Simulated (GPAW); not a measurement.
## PbSe (Clausthalite): one start, several treatments of the self-energy

Wanted: the gap of PbSe (Clausthalite) under several approximations, with cost.

Program: GPAW 26.7.0. Level of theory: PBE and many-body steps on it, plane waves. Results are calculated unless marked as measured.

### Step 1. The structure

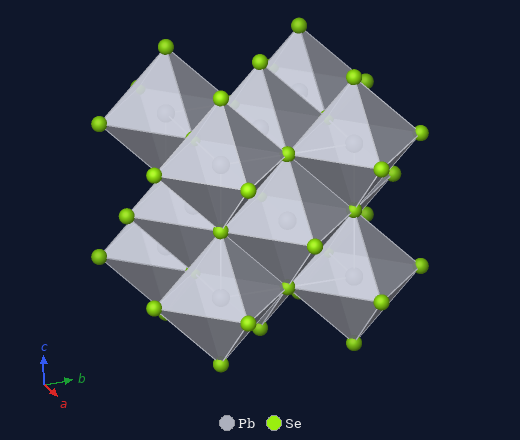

The cell as given, from a free direction (lead light grey, selenium green). This picture shows the conventional cell, with its axes. Some periodic images of atoms are drawn too.

Coordinates:

```cif
data_structure
_symmetry_space_group_name_H-M 'P 1'
_symmetry_Int_Tables_number 1
_cell_length_a 4.3284
_cell_length_b 4.3284
_cell_length_c 4.3284
_cell_angle_alpha 60.000
_cell_angle_beta 60.000
_cell_angle_gamma 60.000
_cell_volume 57.34
loop_
_atom_site_label
_atom_site_type_symbol
_atom_site_fract_x
_atom_site_fract_y
_atom_site_fract_z
_atom_site_occupancy
Pb1 Pb 0.00000 0.00000 0.00000 1
Se2 Se 0.50000 0.50000 0.50000 1
```

The cell and positions come from the Crystallography Open Database and are kept as given unless a step says otherwise. Spin-orbit coupling is left out unless a step names it.

### Step 2. Empty states on the mesh, 4×4×4 mesh, 249 bands

This step: GPAW 26.7.0; DFT, PBE, plane waves, PAW.

The sums over transitions need many empty states on a uniform mesh; this step solves for them.

run.py

```python
import json
import numpy as np
from gpaw.mpi import world
from gpaw import GPAW

calc = GPAW('gs.gpw').fixed_density(kpts={'size': (4, 4, 4), 'gamma': True},
    parallel={'domain': 1, 'band': 1},
    txt='nscf.txt')
calc.diagonalize_full_hamiltonian(nbands=249)
calc.write('full.gpw', mode='all')
res = {}
kpts = calc.get_ibz_k_points()
res['kpts'] = kpts
res['eigenvalues'] = [calc.get_eigenvalues(kpt=k) for k in range(len(kpts))]
res['n_electrons'] = calc.get_number_of_electrons()

if world.rank == 0:
    with open('result.json', 'w') as f:
        json.dump(res, f, default=lambda x: x.tolist())
```

The run is started by

```bash
$ mpirun -n 4 gpaw python run.py
```

Numbers of over 12 decimals in the logs are rounded to 6 here.

Output:

```text
Diagonalizing LCAO Hamiltonian
Converting LCAO to pw mode
convergence criteria:
- Maximum integral of absolute [eigenst]ate change: 4e-08 eV^2 / valence electron
maximum number of iterations: 100

SCF iterations
|iter     |     time |      energy | eigst |  dens |
|iter:   1|  |             | +1.50 |       |
|iter:   2|  |             | +0.72 |       |
|iter:   3|  |             | -0.94 |       |
[...]
|iter:   7|  |             | -5.56 |       |
|iter:   8|  |             | -6.65 |       |
|iter:   9|  |             | -7.45c|       |
SCF steps: 9
  __  _  _
 | _ |_)|_||  |
 |__||  | ||/\| - 26.7.0

Input parameters:
  mode=PW(ecut=450.000000),
  convergence={'density': 1e-06, 'bands': -3},
  gpts=array([24, 24, 24]),
  kpts=MonkhorstPack(size=(4, 4, 4), gamma=True),
  maxiter=100,
  nbands=17,
  occupations=Occupations(name='fermi-dirac', width=0.001, fixmagmom=False),
  parallel={'domain': 1, 'band': 1},
  xc=XC(name='PBE')
Matrix size: 1243x1243
# Writing to full.gpw (mode='all')
  [... matrices ...]

timing:  # [seconds]
  Total: 4.171  # ━━━━━━━━━━━━━━━━━━━━━━━━━━━━━━━━━━━━━━━━━━━━━━━━━━━━━━━━━━━
```

The job ended after 7.3 s (4 MPI ranks of Arm Neoverse V2, shared host; peak memory 1.1 GiB).

This step gave:

```yaml
gap: 0.2446 eV
k_of_the_valence_top: 0.5, 0.5, 0.5
k_of_the_conduction_bottom: 0.5, 0.5, 0.5
least_direct_gap: 0.2446 eV
k_points_computed: 8
lowest_point_of_the_top_converged_band_above_the_valence_top: 134.6939 eV
```

On this mesh the gap is 0.245 eV.

### Step 3. G0W0, Godby-Needs plasmon pole

Now the one-shot GW correction: screening in the RPA, then the self-energy of the levels asked for.

This step: G0W0 with a vertex from the rALDA kernel on PBE, plane waves, PAW.

run.py

```python
import json
import numpy as np
from gpaw.mpi import world
from gpaw.response.g0w0 import G0W0

gw = G0W0('full.gpw',
    filename='gw',
    kpts=[0, 7],
    bands=(8, 12),
    ecut=150,
    nbands=239,
    integrate_gamma='WS',
    ppa=True,
    xc='rALDA',
    fxc_mode=None,
    fxc_modes=['GWP', 'GWS', 'GWG'],
    do_GW_too=True)
gw.calculate()
res = {mode: {k: v for k, v in r.items() if k != 'sigma_eskwn'}
       for mode, r in gw.all_results.items()}

if world.rank == 0:
    with open('result.json', 'w') as f:
        json.dump(res, f, default=lambda x: x.tolist())
```

The run is started by

```bash
$ mpirun -n 4 gpaw python run.py
```

Output:

```text
Using integrator: PointIntegrator
FrequencyGridDescriptor(from 0.000+0.000j to 0.000+27.211j eV, 2 points)
Nonperiodic BCs:  [False False False]
Using integrator: PointIntegrator
FrequencyGridDescriptor(from 0.000+0.000j to 0.000+27.211j eV, 2 points)
Nonperiodic BCs:  [False False False]
  ___  _ _ _
 |   || | | |
 | | || | | |
 |__ ||_____|
 |___|

BZ k-points: Symmetries present (total): 48

  [... matrices ...]
64 k-points: 4 x 4 x 4 Monkhorst-Pack grid + [1/8,1/8,1/8]
8 k-points in the irreducible part of the Brillouin zone
       k-points in crystal coordinates                weights
   0:     0.00000000    0.00000000    0.00000000          1/64
   1:     0.25000000    0.25000000    0.00000000          6/64
   2:     0.25000000    0.25000000    0.25000000          8/64
   3:     0.50000000    0.25000000   -0.25000000          6/64
   4:     0.50000000    0.25000000    0.25000000         12/64
   5:     0.50000000    0.50000000    0.00000000          3/64
   6:     0.50000000    0.50000000    0.25000000         24/64
   7:     0.50000000    0.50000000    0.50000000          4/64

Distributing spins, k-points and bands (1 x 2 x 4) over 4 processes
Number of blocks: 1

Quasi particle states:
k-points (IBZ indices): [0, 7]
Band range: (8, 12)
  [... matrices ...]
Computational parameters:
Plane wave cut-off: 150 eV
Number of bands: 239
Coulomb cutoff: None
Broadening: 0.1 eV

fxc modes: GW, GWG, GWP, GWS
Kernel: rALDA
Using Godby-Needs plasmon-pole approximation:
  Fitting energy: i*E0, E0 = 1.000 Hartree
Summing all q:

Calculating screened Coulomb potential
No Coulomb truncation
FrequencyGridDescriptor(from 0.000+0.000j to 0.000+27.211j eV, 2 points)
Removing empty qpoint cache files...

Calculating chi0 body with:
    Ground state adapter containing:
    Number of spins: 1
    Number of kpoints: 64
    Number of irreducible kpoints: 8
    Number of completely occupied states: 10
    Number of partially occupied states: 10
    Occupied states memory: 2.109375 M / cpu

    Linear response parametrization:
    q_c: [0.0, 0.0, 0.0]
    Number of frequency points: 2
    Planewave cutoff: 150.0
    Number of bands: 239
    Number of planewaves: 259
    Broadening (eta): 1e-06
    comm.size: 4
    kncomm.size: 4
    blockcomm.size: 1

    Memory estimate of potentially large arrays:
        chi0_wGG: 2.047150 M / cpu
Integrating chi0 body.

Symmetries of q_c:
    Direct symmetries (Uq -> q): 48
    Indirect symmetries (TUq -> q): 0
In total 48 allowed symmetries.

  [... matrices ...]
8 groups of equivalent kpoints. 87.5% reduction.

Integral kind: response function
Integrating chi0 head and wings.

Symmetries of q_c:
    Direct symmetries (Uq -> q): 48
    Indirect symmetries (TUq -> q): 0
In total 48 allowed symmetries.

  [... matrices ...]
8 groups of equivalent kpoints. 87.5% reduction.

Integral kind: response function wings
Calculating rALDA kernel at 150.0 eV cutoff
q point 0 complete
q point 1 complete
q point 2 complete
q point 3 complete
q point 4 complete
q point 5 complete
q point 6 complete
q point 7 complete

Calculating chi0 body with:
    Ground state adapter containing:
    Number of spins: 1
    Number of kpoints: 64
[... the further q-points ...]

Results:
f:      Occupation numbers
eps:     KS-eigenvalues [eV]
vxc:     KS vxc [eV]
exx:     Exact exchange [eV]
sigma:   Self-energies [eV]
dsigma:  Self-energy derivatives
Z:       Renormalization factors
qp:      QP-energies [eV]

k-point 0 (0): (0.000, 0.000, 0.000)                GWP
band       f     eps     vxc     exx   sigma  dsigma       Z      qp
                                                                  GWP
   8   1.000   4.214 -14.165 -16.750   1.911  -0.318   0.759   3.703
   9   1.000   4.214 -14.165 -16.750   1.911  -0.318   0.759   3.703
  10   0.000  10.793 -13.474  -8.567  -4.990  -0.297   0.771  10.728
  11   0.000  10.793 -13.474  -8.567  -4.990  -0.297   0.771  10.728
                                                                  GWS
   8   1.000   4.214 -14.165 -16.750   2.400  -0.280   0.781   4.069
   9   1.000   4.214 -14.165 -16.750   2.400  -0.280   0.781   4.069
[...]
GWG
[...]
GW
[...]
k-point 1 (7): (0.500, 0.500, 0.500)                GWP
band       f     eps     vxc     exx   sigma  dsigma       Z      qp
                                                                  GWP
[...]
GWS
[...]
GWG
[...]
GW
[...]
9   1.000   6.140 -15.903 -16.812   0.557  -0.271   0.787   5.863
  10   0.000   6.385 -11.271  -8.143  -3.351  -0.247   0.802   6.206
  11   0.000   7.779 -11.907  -8.446  -3.598  -0.249   0.800   7.669
```

The job ended after 6.9 min (4 MPI ranks; peak memory 5.2 GiB).

This step gave:

```
gap with the vertex in the polarisability    : 0.3044 eV
gap with the vertex in the self-energy       : 0.4419 eV
gap with the vertex in both                  : 0.4130 eV
G0W0 gap on the points computed              : 0.3433 eV
least direct G0W0 gap on the computed points : 0.3433 eV
Z at the valence top                         : 0.7866
Z at the conduction bottom                   : 0.8021
starting gap on the mesh                     : 0.2446 eV
k of the valence top                         : 0.5, 0.5, 0.5
k of the conduction bottom                   : 0.5, 0.5, 0.5
```

The gap on the mesh goes from 0.24 eV to 0.34 eV, a correction of +0.10 eV.

### Step 4. G0W0 with rALDA vertex

run.py: that of step 3 with these lines changed.

```diff
@@ -9,4 +9,4 @@
     bands=(8, 12),
-    ecut=150,
-    nbands=239,
+    ecut=90,
+    nbands=111,
     integrate_gamma='WS',
@@ -14,5 +14,3 @@
     xc='rALDA',
-    fxc_mode=None,
-    fxc_modes=['GWP', 'GWS', 'GWG'],
-    do_GW_too=True)
+    fxc_mode='GWG')
 gw.calculate()
```

The run is started by

```bash
$ mpirun -n 4 gpaw python run.py
```

Output:

```text
Using integrator: PointIntegrator
FrequencyGridDescriptor(from 0.000+0.000j to 0.000+27.211j eV, 2 points)
Nonperiodic BCs:  [False False False]
Using integrator: PointIntegrator
FrequencyGridDescriptor(from 0.000+0.000j to 0.000+27.211j eV, 2 points)
Nonperiodic BCs:  [False False False]
  ___  _ _ _
 |   || | | |
 | | || | | |
 |__ ||_____|
 |___|

BZ k-points: Symmetries present (total): 48

  [... matrices ...]
64 k-points: 4 x 4 x 4 Monkhorst-Pack grid + [1/8,1/8,1/8]
8 k-points in the irreducible part of the Brillouin zone
       k-points in crystal coordinates                weights
   0:     0.00000000    0.00000000    0.00000000          1/64
   1:     0.25000000    0.25000000    0.00000000          6/64
   2:     0.25000000    0.25000000    0.25000000          8/64
[...]
6:     0.50000000    0.50000000    0.25000000         24/64
   7:     0.50000000    0.50000000    0.50000000          4/64

Distributing spins, k-points and bands (1 x 2 x 4) over 4 processes
Number of blocks: 1

Quasi particle states:
k-points (IBZ indices): [0, 7]
Band range: (8, 12)
  [... matrices ...]
Computational parameters:
Plane wave cut-off: 90 eV
Number of bands: 111
Coulomb cutoff: None
Broadening: 0.1 eV

fxc modes: GWG
Kernel: rALDA
Using Godby-Needs plasmon-pole approximation:
  Fitting energy: i*E0, E0 = 1.000 Hartree
Summing all q:

Calculating screened Coulomb potential
No Coulomb truncation
FrequencyGridDescriptor(from 0.000+0.000j to 0.000+27.211j eV, 2 points)
Removing empty qpoint cache files...

Calculating chi0 body with:
    Ground state adapter containing:
    Number of spins: 1
    Number of kpoints: 64
    Number of irreducible kpoints: 8
    Number of completely occupied states: 10
    Number of partially occupied states: 10
[...]
q_c: [0.0, 0.0, 0.0]
    Number of frequency points: 2
    Planewave cutoff: 90.0
    Number of bands: 111
    Number of planewaves: 113
    Broadening (eta): 1e-06
    comm.size: 4
    kncomm.size: 4
    blockcomm.size: 1

    Memory estimate of potentially large arrays:
        chi0_wGG: 0.389679 M / cpu
Integrating chi0 body.

Symmetries of q_c:
    Direct symmetries (Uq -> q): 48
    Indirect symmetries (TUq -> q): 0
In total 48 allowed symmetries.

  [... matrices ...]
8 groups of equivalent kpoints. 87.5% reduction.

Integral kind: response function
Integrating chi0 head and wings.

Symmetries of q_c:
    Direct symmetries (Uq -> q): 48
    Indirect symmetries (TUq -> q): 0
In total 48 allowed symmetries.

  [... matrices ...]
8 groups of equivalent kpoints. 87.5% reduction.

Integral kind: response function wings
Calculating rALDA kernel at 90.0 eV cutoff
q point 0 complete
q point 1 complete
q point 2 complete
[...]
q point 6 complete
q point 7 complete

Calculating chi0 body with:
    Ground state adapter containing:
    Number of spins: 1
    Number of kpoints: 64
[... the further q-points ...]

Results:
f:      Occupation numbers
eps:     KS-eigenvalues [eV]
vxc:     KS vxc [eV]
exx:     Exact exchange [eV]
sigma:   Self-energies [eV]
dsigma:  Self-energy derivatives
Z:       Renormalization factors
qp:      QP-energies [eV]

k-point 0 (0): (0.000, 0.000, 0.000)                GWG
band       f     eps     vxc     exx   sigma  dsigma       Z      qp
                                                                  GWG
   8   1.000   4.214 -14.165 -16.750   2.506  -0.293   0.774   4.153
   9   1.000   4.214 -14.165 -16.750   2.507  -0.293   0.774   4.153
  10   0.000  10.793 -13.474  -8.567  -4.174  -0.289   0.776  11.361
[...]
k-point 1 (7): (0.500, 0.500, 0.500)                GWG
band       f     eps     vxc     exx   sigma  dsigma       Z      qp
                                                                  GWG
[...]
10   0.000   6.385 -11.271  -8.143  -2.778  -0.229   0.814   6.670
  11   0.000   7.779 -11.907  -8.446  -3.000  -0.234   0.810   8.153
```

Wall time 71 s (4 MPI ranks); peak memory 2.9 GiB; 4.7 min of CPU time.

This step gave:

```
quasiparticle gap on the points computed              : 0.3389 eV
least direct quasiparticle gap on the computed points : 0.3389 eV
Z at the valence top                                  : 0.7950
Z at the conduction bottom                            : 0.8135
starting gap on the mesh                              : 0.2446 eV
k of the valence top                                  : 0.5, 0.5, 0.5
k of the conduction bottom                            : 0.5, 0.5, 0.5
```

Against G0W0 in GPAW (4×4×4 mesh, 239 bands, screening to 150 eV, Godby-Needs plasmon pole), the gap moves by −0.004 eV.

### Step 5. Side by side

Times are wall times on 4 MPI ranks of Arm Neoverse V2, shared host, good to a factor of about two.

| run | mesh | bands | screening cutoff (eV) | DFT gap (eV) | gap on the mesh (eV) | direct (eV) | time |
| --- | --- | --- | --- | --- | --- | --- | --- |
| G0W0, Godby-Needs plasmon pole | 4×4×4 | 239 | 150 | 0.245 | 0.343 | 0.343 | 6.9 min |
| G0W0 with rALDA vertex | 4×4×4 | 111 | 90 | 0.245 | 0.339 | 0.339 | 71 s |

### Step 6. Outcome

| Quantity | Value |
| --- | --- |
| G0W0, Godby-Needs plasmon pole | 0.343 eV |
| G0W0 with rALDA vertex | 0.339 eV |
| known limits | not at the basis limit; model gap, bands may invert with spin-orbit coupling; no spin-orbit coupling; coarse k mesh |

**Reading.** G0W0 with rALDA vertex: −0.004 eV against G0W0, Godby-Needs plasmon pole, at other bands or cutoff, so not like for like. With the rALDA kernel as a vertex the gap is 0.30 eV (in the polarisability), 0.44 eV (in the self-energy) and 0.41 eV (in both), against 0.34 eV without. Bands and cutoff are finite, so the gap is not at the basis limit. The miss can reach some tenths of an eV and take either sign; the mesh is an error of its own. These stock PAW sets were not made for GW; the filled d or f shell of Se lies in the frozen core, which bears on start and correction. In the G0W0 runs levels were corrected at 2 k points alone, so a gap called «on the mesh» is the least over those, and an edge elsewhere would be missed. The 4×4×4 mesh is coarse for this cell, which bears on the long-range parts of exchange and screening. Where an edge is built on 6p states of lead, bismuth or thallium, scalar-relativistic gaps usually stand too wide, by a few tenths to over one eV. With atoms this heavy and so narrow a gap, spin-orbit coupling can invert the bands. These scalar-relativistic gaps are then model values, not to be set against experiment, and a spin-orbit change taken from DFT can't simply be added.

[Paths, hosts, dates, memory and timing lines, banners, echoed tables and standing remarks are left out of the program output.]

[Logs are printed without paths, hosts, clocks, repeated set-up lines and the standing remarks that a program may print on its own settings, such as how far it seeks lower states.]

[Runs of the session that timed out or met a known fault of the program may be left out.]

[Hosts, paths, dates, database ids (printed as entryN), source tags and the programs' standing remarks are cut or masked in the printed files.]
